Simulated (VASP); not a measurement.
## ZnCdSO: gap on the k-mesh against volume scale, fitted and tested on a withheld row

System: ZnCdSO, 1 Cd, 1 Zn, 1 S and 1 O in the cell, space group P3m1. It takes the structure of a Materials Project entry for ZnCdSeS (space group 156 there), with some of its atoms replaced by other elements, volume scaled by an estimate. From the study “ZnCdSO with r2SCAN: from relaxation to properties”.

Method: r2SCAN; plane waves and PAW (Cd, Zn, S, O); invented cell (VASP 6.6.1). Settings shared by all rows: PAW release PBE 64, 7×7×4 k-mesh, ENCUT 520 eV, ISMEAR 0, SIGMA 0.05 eV. The other levels ran on the cell relaxed with r2SCAN, and without spin-orbit coupling unless named. Semilocal functionals usually underestimate gaps. Spin-orbit coupling is left out; it would split some degenerate bands. All values are for a static lattice at zero temperature.

Results; the value marked ? is withheld:

```tsv
volume scale	gap on the k-mesh (eV)
0.94	0.6556
0.96	0.6448
0.98	0.6327
1	0.6194
1.02	?
1.04	0.5900
1.06	0.5740
```

**Question.** Fit the rows given and predict the gap on the k-mesh at volume scale = 1.02.

**Law.** While the same band edges bound the gap, it moves smoothly with the deformation; a parabola in u = ln(V/1) holds the slope and its change. In symbols, E_g = c0 + c1 u + c2 u², with gap on the k-mesh in eV.

**Fit.** Least squares on 6 rows gives c0 = 0.619457, c1 = -0.685836 and c2 = -1.63072.

```tsv
volume scale	u	computed	fit	computed − fit
0.94	-0.061875	0.6556	0.65565	-0.00005
0.96	-0.040822	0.6448	0.64474	0.00006
0.98	-0.020203	0.6327	0.63265	0.00005
1	0	0.6194	0.61946	-0.00006
1.04	0.039221	0.5900	0.59005	-0.00005
1.06	0.058269	0.5740	0.57396	0.00004
```

The slope at u = 0 is -0.686 eV per unit of ln V, the volume deformation potential of the gap.

**Prediction.** At volume scale = 1.02, u = 0.019803, so the law predicts 0.60524 eV. The computed value is 0.6052 eV, within one unit of its last digit of the prediction. The row lies between fitted rows, so this is an interpolation. The miss is of the size of the rounding of the printed values.

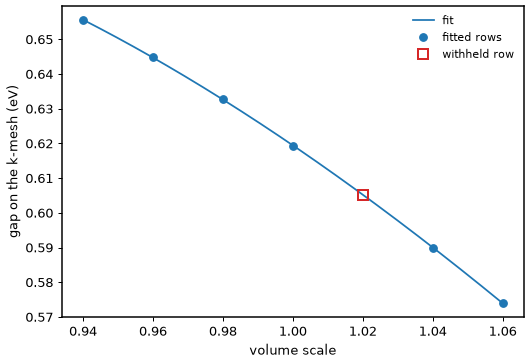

The rows, the fitted law and the withheld row.

Wall times in the study that this comes from, which may hold more runs than are used here (VASP, SCF, r2SCAN, ZnCdSO, 4 atoms, k-mesh 7×7×4, cutoff 520 eV): 6 runs, 42 to 48 s each, on 2 MPI ranks of Intel Xeon 6975P-C (Granite Rapids), shared host.

[Lines on the potential files, build, host, timing and source positions are cut from VASP's logs without a mark.]

[Logs are printed without paths, hosts, clocks, repeated set-up lines and the standing remarks that a program may print on its own settings, such as how far it seeks lower states.]

[Hosts, paths, dates, database ids (printed as entryN), source tags and the programs' standing remarks are cut or masked in the printed files.]

[A measured line is paired with the nearest computed mode of its activity, which favours agreement.]

[In band tables of VASP the shares of atoms and orbitals are scaled to a sum of 1 inside the atoms' spheres.]
